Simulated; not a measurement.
**TiCo3: antiphase boundaries**

The question, for TiCo3: the energy of an antiphase boundary.

Computed with an electronic-structure code (DFT PBE, scalar-relativistic, plane waves, PAW, unless a step's input says otherwise).

3 further runs of the same task are left out: 1 that didn't finish, 2 set aside as unsound or not needed.

**1. The starting structure**

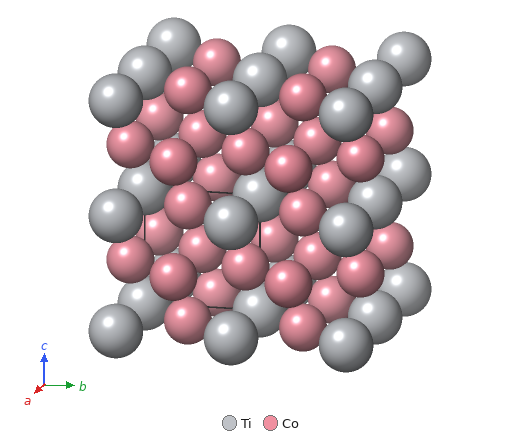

The starting structure, seen slightly off an axis (titanium light grey, cobalt pink). 2×2×2 cells are drawn. Atoms on the faces are drawn again on the opposite ones.

As a file:

```
Ti Co
1.0
     3.60470    0.00000    0.00000
     0.00000    3.60470    0.00000
     0.00000    0.00000    3.60470
Ti Co
1 3
Direct
  0.00000 0.00000 0.00000
  0.00000 0.50000 0.50000
  0.50000 0.00000 0.50000
  0.50000 0.50000 0.00000
```

It is the result of an earlier relaxation at this level (volume 11.71 Å³/atom; gap on the mesh: none (metal), site moments up to 1.1 μB).

**2. A bulk reference on a matched mesh**

The same crystal, re-cut so that c stands normal to the (001) plane; its mesh matches that of the cells to come, so errors of the mesh cancel.

The input, input.yaml:

```yaml
crystal:
  lattice:
    - [3.6046973268, 0.0, 0.0]
    - [0.0, 3.6046973268, 0.0]
    - [0.0, 0.0, 3.6046973268]
  atoms:
    - { symbol: Ti, position: [0.0, 0.0, 0.0], spin: 0.43 }
    - { symbol: Co, position: [0.0, 0.5, 0.5], spin: 1.22 }
    - { symbol: Co, position: [0.5, 0.0, 0.5], spin: 1.22 }
    - { symbol: Co, position: [0.5, 0.5, 0.0], spin: 1.22 }
basis:
  ecutwfc: 420
kpoints:
  mp_grid: { grid: [10, 10, 12] }
hamiltonian:
  xc: pbe
scf:
  occupations: { method: gaussian, width: 0.1 }
output:
  forces: true
  stress: true
  eigenvalues: true
  populations: true
magnetization:
  spin_polarized: true
```

Command:

```sh
$ dft run input.yaml --threads 4 --pin off --max-ram 11264MiB --backend cpu --events-out ev --progress --plain --runs-dir out
```

The log of the run (excerpt; [...] marks lines left out):

```text
Warning: crystal.symmetry: narrowed to the stabiliser of the k-point mesh — unitary ops 48 → 16; excluded 32 operations that carry a point of the 10×10×12 mesh (shift [0, 0, 0]) off the mesh (the run samples exactly the mesh kpoints.mp_grid names, as under crystal.symmetry.detect: false, [...]
Warning: RAYON_NUM_THREADS=4 ignored (pool sized by the plan → 4); use --threads N
[...]
Pseudopotentials: kind: paw
Pseudopotential: Ti, paw, valence charge 12, recommended cutoff 420 eV (normal), Ti.paw
Pseudopotential: Co, paw, valence charge 17, recommended cutoff 420 eV (normal), Co.paw
Functional definition: PBE
[...]
Crystal: 4 atoms, lattice volume = 46.839 Å³
Basis set: ecut = 420 eV, 925 PW (Γ), exchange–correlation on 50×50×50 points (8 copies of the dense FFT grid, shifted against one another)
Bands: 41, of which v1, the nominal top of the filled ones, is band 32 counted from 1 (31 counted from 0)
Symmetry: 16 space group operations
k-points: 147 of 1200
[...]
Starting moments: Σ|m| = 4.09 μB on 4 of 4 sites
[...]
SCF iter   1: F=—  HF=-17878.463227 eV  |F-HF|=—  |Δ(HF+E_count)|=         —  Δρ=1.09e-1 (↑1.09e-1 ↓3.39e-2)  dr2=4.17e0  dr2_m=1.18e0  M=1.894 μB ∫|m|=2.397 μB  β_m=0.30  ethr=3.10e-3  ⟨swp⟩=4.6  Hψ=36412  notcnv=0
[...]
spin=Collinear: Kerker preconditioning applied to the charge; magnetization (m = ρ↑ − ρ↓) channel mixes plain (no charge-response kernel on spin).
[...]
SCF iter  17: F=-17879.178963 eV  HF=-17879.178963 eV  |F-HF|=1.70e-8  |Δ(HF+E_count)|=  7.71e-10  Δρ=4.72e-6 (↑2.08e-6 ↓4.72e-6)  dr2=1.86e-8  dr2_m=1.02e-9  M=2.702 μB ∫|m|=4.014 μB  ethr=1.61e-11  ⟨swp⟩=7.2  Hψ=38043  notcnv=0
[...]
SCF converged after 17 iterations
Magnetization: 2.7023 μB (32.8512 up, 30.1488 down)
Absolute magnetization: 4.0141 μB (∫|ρ↑−ρ↓|, with the PAW one-centre terms)
Spin contamination: 0.1766 ħ² per cell (⟨S²⟩ above its minimum at these occupations)
Per-site moments (μB) at R_I (Å): [(-0.38849780303158543, 1.0514236936109365), (1.1138204496203172, 1.0514236936109365), (1.1138204496203172, 1.0514236936109365), (1.1127391737591636, 1.0514236936109365)]
Free energy (F): -17879.178963 eV
[...]
E sigma→0 (E₀):  -17879.168311 eV
Entropy (-TS):   -0.021303 eV (-5.326 meV/atom)
Fermi energy:    17.860288 eV
[...]
--- Forces (eV/Å), atoms counted from 1 ---
  atom   1  Ti    -0.00000000     0.00000000     0.00000000
  atom   2  Co     0.00000000     0.00000000     0.00000000
  atom   3  Co    -0.00000000     0.00000000     0.00000000
  atom   4  Co     0.00000000     0.00000000     0.00000000
[...]
--- Stress (GPa, compression-positive) ---
        0.116605       0.000000       0.000000
        0.000000       0.116605       0.000000
        0.000000       0.000000      -0.071859
  P = ⅓ Tr σ = 0.0538 GPa (0.538 kbar)
--- Band table (eV; the first three rows and the last of 294) ---
[...]
--- Löwdin populations: 4 sites ---
  site symbol       q [e]    m [muB]
     0     Ti     11.8877    -0.5246
     1     Co     16.7864     1.1210
     2     Co     16.7864     1.1210
     3     Co     16.7865     1.1199
  spilling = 0.011952 (of n_electrons = 63.000000)
```

It took 2.1 min on 4 threads of Intel Xeon at 2.50GHz (Skylake/Cascade Lake), shared host; peak memory 0.79 GiB.

**3. A bulk reference on a matched mesh**

The same crystal, re-cut to the cell of the runs to come, so that errors of the mesh cancel.

The input, input.yaml:

```yaml
crystal:
  lattice:
    - [3.6046973268, 0.0, 0.0]
    - [0.0, 3.6046973268, 0.0]
    - [0.0, 0.0, 3.6046973268]
  atoms:
    - { symbol: Ti, position: [0.0, 0.0, 0.0], spin: -0.43 }
    - { symbol: Co, position: [0.0, 0.5, 0.5], spin: 1.23 }
    - { symbol: Co, position: [0.5, 0.0, 0.5], spin: 1.23 }
    - { symbol: Co, position: [0.5, 0.5, 0.0], spin: 1.22 }
basis:
  ecutwfc: 420
kpoints:
  mp_grid: { grid: [16, 16, 24] }
hamiltonian:
  xc: pbe
scf:
  occupations: { method: gaussian, width: 0.1 }
output:
  forces: true
  stress: true
  eigenvalues: true
  populations: true
magnetization:
  spin_polarized: true
```

Command:

```sh
$ dft run input.yaml --threads 4 --pin off --max-ram 11264MiB --backend cpu --events-out ev --progress --plain --runs-dir out
```

The log of the run (excerpt; [...] marks lines left out):

```text
Warning: RAYON_NUM_THREADS=4 ignored (pool sized by the plan → 4); use --threads N
[...]
[... 4 set-up lines as earlier in the session ...]
[...]
Crystal: 4 atoms, lattice volume = 46.839 Å³
Basis set: ecut = 420 eV, 925 PW (Γ), exchange–correlation on 50×50×50 points (8 copies of the dense FFT grid, shifted against one another)
Bands: 41, of which v1, the nominal top of the filled ones, is band 32 counted from 1 (31 counted from 0)
[... 1 set-up line as earlier in the session ...]
Space group: P4/mmm (ITA 123), of the structure as read, at distance tolerance 3.6e-5 Å
Magnetic group: BNS 123.339 (UNI 999), of the structure as read, at distance tolerance 3.6e-5 Å
k-points: 585 of 6144
[...]
Starting moments: Σ|m| = 4.11 μB on 4 of 4 sites
[...]
Free energy (F): -17879.177192 eV
[...]
E sigma→0 (E₀):  -17879.166118 eV
Entropy (-TS):   -0.022148 eV (-5.537 meV/atom)
Fermi energy:    17.856675 eV
[...]
--- Forces (eV/Å), atoms counted from 1 ---
  atom   1  Ti    -0.00000000     0.00000000     0.00000000
  atom   2  Co     0.00000000     0.00000000     0.00000000
  atom   3  Co     0.00000000    -0.00000000     0.00000000
  atom   4  Co     0.00000000     0.00000000     0.00000000
[...]
--- Stress (GPa, compression-positive) ---
        0.054766       0.000000       0.000000
        0.000000       0.054766       0.000000
        0.000000       0.000000       0.091266
  P = ⅓ Tr σ = 0.0669 GPa (0.669 kbar)
--- Band table (eV; the first three rows and the last of 1170) ---
[...]
--- Löwdin populations: 4 sites ---
  site symbol       q [e]    m [muB]
     0     Ti     11.8880    -0.5269
     1     Co     16.7856     1.1195
     2     Co     16.7856     1.1195
     3     Co     16.7855     1.1202
  spilling = 0.011990 (of n_electrons = 63.000000)
```

Run time: 5 min. Hardware: 4 threads of Intel Xeon at 2.50GHz (Skylake/Cascade Lake), shared host; peak memory 1.8 GiB.

**4. Next: the (001) antiphase boundary, shift by [0.5, 0.5, 0] of the cube**

The upper half of the cell takes the other sublattice, which makes two boundaries. Atoms and height relax; energies count from the bulk on a matched mesh, -4469.7921 eV an atom.

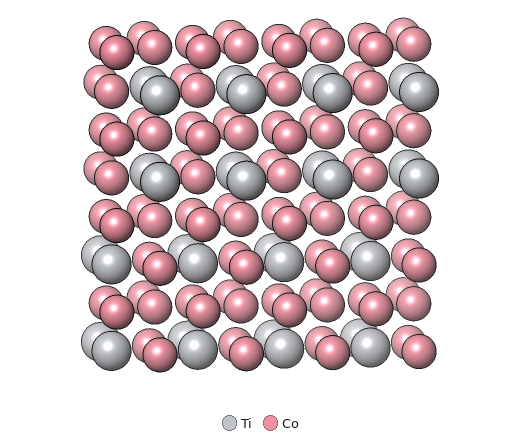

As built, seen nearly along the a axis (titanium light grey, cobalt pink). 2×4×1 cells are drawn, without the box.

**5. Relaxation**

The input, input.yaml:

```yaml
crystal:
  lattice:
    - [3.6046973268, 0.0, 0.0]
    - [0.0, 3.6046973268, 0.0]
    - [0.0, 0.0, 14.4187893073]
  atoms:
    - { symbol: Ti, position: [0.0, 0.0, 0.0], spin: 0.43 }
    - { symbol: Co, position: [0.0, 0.5, 0.125], spin: 1.22 }
    - { symbol: Co, position: [0.5, 0.0, 0.125], spin: 1.22 }
    - { symbol: Co, position: [0.5, 0.5, 0.0], spin: 1.22 }
    - { symbol: Ti, position: [0.0, 0.0, 0.25], spin: 0.43 }
    - { symbol: Co, position: [0.0, 0.5, 0.375], spin: 1.22 }
    - { symbol: Co, position: [0.5, 0.0, 0.375], spin: 1.22 }
    - { symbol: Co, position: [0.5, 0.5, 0.25], spin: 1.22 }
    - { symbol: Co, position: [0.0, 0.0, 0.5], spin: 1.22 }
    - { symbol: Co, position: [0.0, 0.5, 0.625], spin: 1.22 }
    - { symbol: Co, position: [0.5, 0.0, 0.625], spin: 1.22 }
    - { symbol: Ti, position: [0.5, 0.5, 0.5], spin: 0.43 }
    - { symbol: Co, position: [0.0, 0.0, 0.75], spin: 1.22 }
    - { symbol: Co, position: [0.0, 0.5, 0.875], spin: 1.22 }
    - { symbol: Co, position: [0.5, 0.0, 0.875], spin: 1.22 }
    - { symbol: Ti, position: [0.5, 0.5, 0.75], spin: 0.43 }
basis:
  ecutwfc: 420
kpoints:
  mp_grid: { grid: [10, 10, 3] }
hamiltonian:
  xc: pbe
scf:
  occupations: { method: gaussian, width: 0.1 }
  lower_state_search: "off"
output:
  forces: true
  stress: true
  eigenvalues: true
  populations: true
  write_density: true
  write_potential: true
  elf: true
  volumetric_format: npy
magnetization:
  spin_polarized: true
relax:
  adjacent_minimum: "off"
  f_tol: 0.02
  max_steps: 45
  cell: { fix: [a, b, alpha, beta, gamma], stress_tol: 0.1 }
```

Command:

```sh
$ dft run input.yaml --threads 4 --pin off --max-ram 11264MiB --backend cpu --events-out ev --progress --plain --runs-dir out
```

The log of the run (excerpt; [...] marks lines left out):

```text
Warning: RAYON_NUM_THREADS=4 ignored (pool sized by the plan → 4); use --threads N
[...]
[... 4 set-up lines as earlier in the session ...]
[...]
Crystal: 16 atoms, lattice volume = 187.355 Å³
Basis set: ecut = 420 eV, 3657 PW (Γ), exchange–correlation on 50×50×200 points (8 copies of the dense FFT grid, shifted against one another)
Bands: 162, of which v1, the nominal top of the filled ones, is band 126 counted from 1 (125 counted from 0)
Symmetry: 32 space group operations
Space group: I4/mmm (ITA 139), of the structure as read, at distance tolerance 5.7e-5 Å
Magnetic group: BNS 139.531 (UNI 1191), of the structure as read, at distance tolerance 5.7e-5 Å
k-points: 42 of 300
[...]
Starting moments: Σ|m| = 16.36 μB on 16 of 16 sites
[...]
spin=Collinear: Kerker preconditioning applied to the charge; magnetization (m = ρ↑ − ρ↓) channel mixes plain (no charge-response kernel on spin).
[...]
spin-set hold released at iteration 10 (site moments contracting): the magnetisation degrees of freedom join the quasi-Newton model from the next iteration; the mixer history was flushed
[...]
relax step   1: F+E_penalty+E_count = -71516.16575149 eV  Δ(F+E_penalty+E_count) = +0.000e0 eV  max|allowed force component| = 3.608e-1 eV/Å  Δτ_max = 0.0000 Å  P = +0.807 GPa  Ω = 187.355 Å³  fix = [a, b, alpha, beta, gamma]  reactions: a +0.552, b +0.552 GPa  (23 SCF iters, dr2 [...]
Starting moments: Σ|m| = 16.36 μB on 16 of 16 sites; this step starts from the density that it was given
[...]
spin=Collinear: Kerker preconditioning applied to the charge; magnetization (m = ρ↑ − ρ↓) channel mixes plain (no charge-response kernel on spin).
[...]
SCF iter  11: F=—  HF=-71516.188653 eV  |F-HF|=—  |Δ(HF+E_count)|=   9.47e-6  Δρ=4.38e-5 (↑2.38e-5 ↓4.38e-5)  dr2=1.30e-5  dr2_m=2.22e-7  M=11.113 μB ∫|m|=16.192 μB  β_m=0.42  ethr=5.70e-8  ⟨swp⟩=1.1  Hψ=13251  notcnv=0
```

**6. The output, continued: antiphase boundary on (0 0 1), shift by [0.5, 0.5, 0] of the cube**

The log, continued (excerpt; [...] marks lines left out):

```text
[...]
SCF iter  12: F=-71516.188652 eV  HF=-71516.188653 eV  |F-HF|=3.08e-7  |Δ(HF+E_count)|=   1.68e-7  Δρ=1.19e-5 (↑6.90e-6 ↓1.19e-5)  dr2=4.11e-7  dr2_m=7.83e-8  M=11.113 μB ∫|m|=16.192 μB  β_m=0.63  ethr=6.35e-10  ⟨swp⟩=6.8  Hψ=79075  notcnv=0
[...]
the starting moments were not kept: 4 of 16 ended reversed and 12 kept their direction, counting a site from 0.1 of the cell's largest site moment. The largest reversed, site 4 (counted from 0, in the order of the report's site_moments_mub), started with +0.43 μB and closes at -3.6e-1 μB [...]
relax step   2: F+E_penalty+E_count = -71516.18865250 eV  Δ(F+E_penalty+E_count) = -2.290e-2 eV  max|allowed force component| = 2.590e-1 eV/Å  Δτ_max = 0.0159 Å  P = +0.261 GPa  Ω = 187.863 Å³  energy of the carried Pulay correction = -4.043e-4 eV  fix = [a, b, alpha, beta, gamma]  [...]
Magnetization: 11.1520 μB (131.5760 up, 120.4240 down)
Absolute magnetization: 16.1881 μB (∫|ρ↑−ρ↓|, with the PAW one-centre terms)
Spin contamination: 0.7409 ħ² per cell (⟨S²⟩ above its minimum at these occupations)
[...]
Free energy (F): -71516.212748 eV
[...]
E sigma→0 (E₀):  -71516.165601 eV
Entropy (-TS):   -0.094293 eV (-5.893 meV/atom)
Fermi energy:    17.720745 eV
[...]
--- Forces (eV/Å), atoms counted from 1 ---
  atom   1  Ti    -0.00000000     0.00000000    -0.00000094
  atom   2  Co     0.00000000    -0.00000000     0.00000000
  atom   3  Co     0.00000000    -0.00000000    -0.00000000
  atom   4  Co     0.00000000     0.00000000    -0.01028073
  atom   5  Ti     0.00000000    -0.00000000     0.00000094
  atom   6  Co     0.00000000     0.00000000    -0.00000000
  atom   7  Co    -0.00000000     0.00000000    -0.00000000
  atom   8  Co    -0.00000000     0.00000000     0.01028073
[...]
--- Stress (GPa, compression-positive) ---
       -0.828747       0.000000       0.000000
        0.000000      -0.828747       0.000000
        0.000000       0.000000      -0.033528
```

**7. The log goes on: antiphase boundary on (0 0 1), shift by [0.5, 0.5, 0] of the cube**

The log, continued (excerpt; [...] marks lines left out):

```text
  P = ⅓ Tr σ = -0.5637 GPa (-5.637 kbar)
--- Band table (eV; the first three rows and the last of 84) ---
[...]
--- Relaxed structure (4 steps of the walk, 4 accepted, 1 SCFs on fresh bases) ---
  F+E_penalty+E_count = -71516.21274766 eV   max|allowed force component| = 1.028e-2 eV/Å   (the final SCF, on the basis selected at the relaxed cell)
  cell:  # Å, volume = 188.7105 Å³
    - [3.6046973268, 4.419045957257939e-128, 0.0]
    - [4.419045957257939e-128, 3.6046973268, 0.0]
    - [0.0, 0.0, 14.523069768231075]
  atoms:
    - { symbol: Ti, position: [-3.130566797937449e-36, 2.739245948195268e-36, 0.0037975502897186564] }
    - { symbol: Co, position: [-7.304655861854048e-36, 0.49999999999999994, 0.125] }
    - { symbol: Co, position: [0.49999999999999994, 3.9914726673702474e-36, 0.125] }
    - { symbol: Co, position: [0.49999999999999994, 0.49999999999999994, -0.0007605741302321824] }
[...]
    - { symbol: Co, position: [-2.2957489851541292e-36, 3.1566548545869276e-36, 0.7507605741302323] }
    - { symbol: Co, position: [2.3583603211128782e-35, 0.49999999999999994, 0.875] }
    - { symbol: Co, position: [0.49999999999999994, -4.35670546046295e-36, 0.875] }
    - { symbol: Ti, position: [0.49999999999999994, 0.49999999999999994, 0.7462024497102812] }
--- Löwdin populations: 16 sites ---
  site symbol       q [e]    m [muB]
     0     Ti     11.8781    -0.5054
     1     Co     16.8025     0.9684
     2     Co     16.8025     0.9684
     3     Co     16.7969     1.1515
     4     Ti     11.8781    -0.5054
     5     Co     16.7609     1.3086
     6     Co     16.7609     1.3086
     7     Co     16.7969     1.1515
     8     Co     16.7969     1.1515
     9     Co     16.8025     0.9684
    10     Co     16.8025     0.9684
    11     Ti     11.8781    -0.5054
    12     Co     16.7969     1.1515
    13     Co     16.7609     1.3086
    14     Co     16.7609     1.3086
    15     Ti     11.8781    -0.5054
  spilling = 0.012089 (of n_electrons = 252.000000)
```

It took 13 min on 4 threads of Intel Xeon at 2.50GHz (Skylake/Cascade Lake), shared host; peak memory 2.2 GiB.

Step by step:

```
step  energy from step 1 (eV/cell)  largest force component (eV/Å)  pressure (GPa)  volume (Å³)
   1                        0.0000                          0.3608            0.81       187.36
   2                       -0.0229                          0.2590            0.26       187.86
   3                       -0.0457                          0.0261           -0.47       188.61
   4                       -0.0459                          0.0103           -0.57       188.71
   5                       -0.0470                          0.0103           -0.56       188.71
```

Step 1 is the start. Step 5 repeats the geometry before on a plane-wave basis chosen anew for that cell, so the energy can jump there without any move; the table keeps such jumps.

| input's cell | before | after | change |
| --- | --- | --- | --- |
| a (Å) | 3.605 | 3.605 | -0.0 % |
| b (Å) | 3.605 | 3.605 | -0.0 % |
| c (Å) | 14.419 | 14.523 | +0.7 % |
| volume (Å³/atom) | 11.71 | 11.79 | +0.7 % |

The largest move, 0.06 Å, apart from the change of the cell, is shared by several atoms, Ti16 among them.

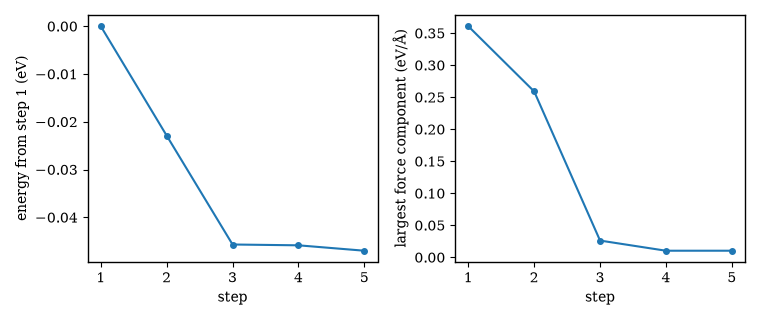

How energy and force went from step to step.

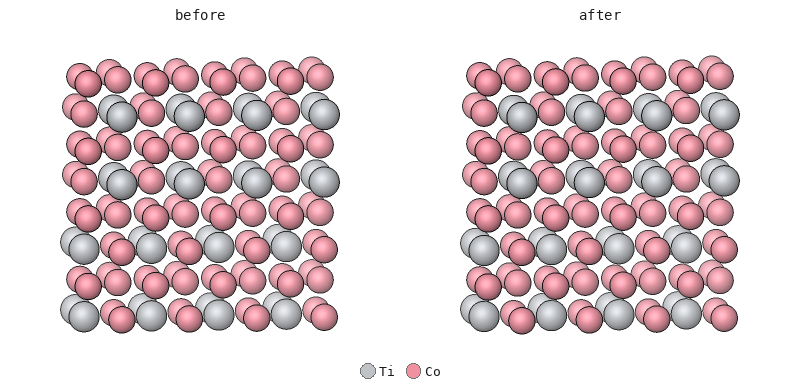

Before and after, at one scale, seen nearly along the a axis. 2×4×1 cells are drawn, without the box.

By site:

```
atom  moment in the atom's sphere (μB)  Löwdin electrons
 Ti1                             -0.35             11.88
 Co2                              0.95             16.80
 Co3                              0.95             16.80
 Co4                              1.13             16.80
 Ti5                             -0.35             11.88
 Co6                              1.32             16.76
 Co7                              1.32             16.76
 Co8                              1.13             16.80
 Co9                              1.13             16.80
Co10                              0.95             16.80
Co11                              0.95             16.80
Ti12                             -0.35             11.88
Co13                              1.13             16.80
Co14                              1.32             16.76
Co15                              1.32             16.76
Ti16                             -0.35             11.88
```

The Löwdin counts miss 3.05 of the 252 electrons, which the atomic orbitals do not span, so they are no charges.

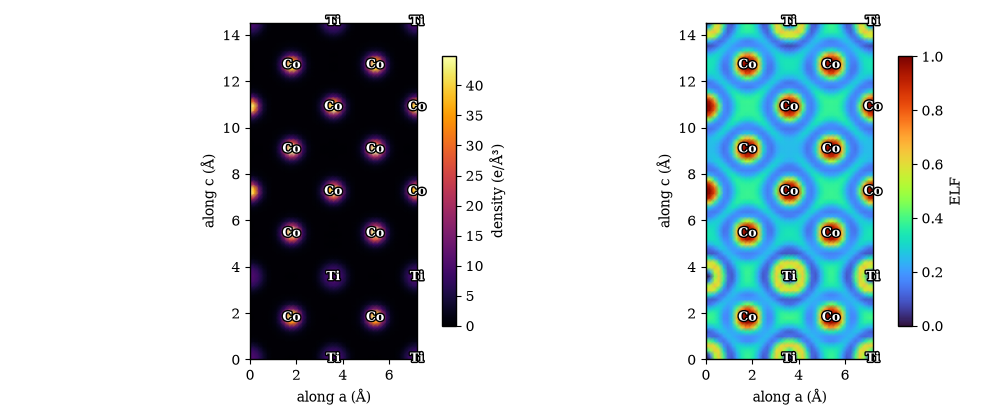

Density (left) and ELF (right) in a lattice plane of the grid's cell (edges 3.60 and 14.52 Å, at 0.000 of the third edge), which holds Ti and Co. Only atoms in the plane are labelled; the density scale stops at 44.81 e/Å³. Both are smooth fields of the valence electrons: close to the nuclei they are not physical.

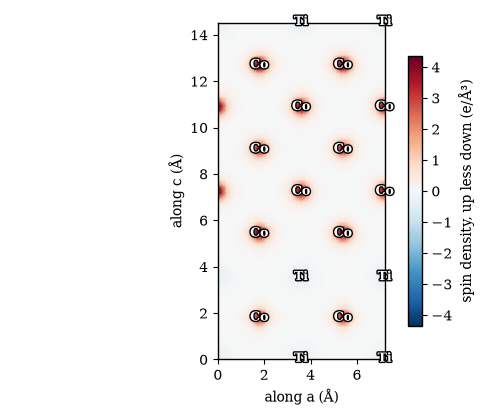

Spin density in a lattice plane of the grid's cell (edges 3.60 and 14.52 Å, at 0.000 of the third edge), which holds Ti and Co.

From the relaxation run:

* boundary energy (mJ/m²): 313
* excess width (Å): 0.05
* gap on the mesh (eV): 0
* moment (μB per cell): 11.15

**8. The (001) antiphase boundary, shift by [0.5, 0.5, 0] of the cube**

It is made as the one before and holds 4 Ti, 12 Co.

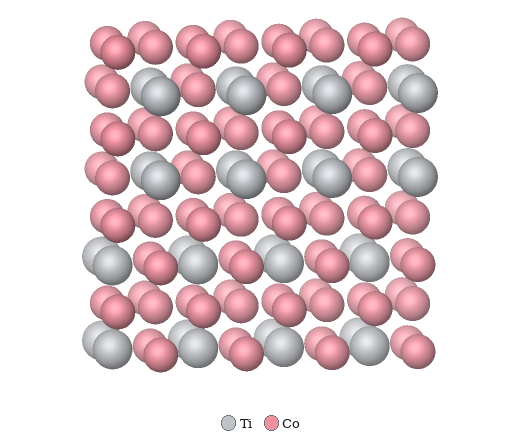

The starting cell, seen nearly along the a axis (titanium light grey, cobalt pink). 2×4×1 cells are drawn, without the box.

(Part 1 of 2 ends here.)
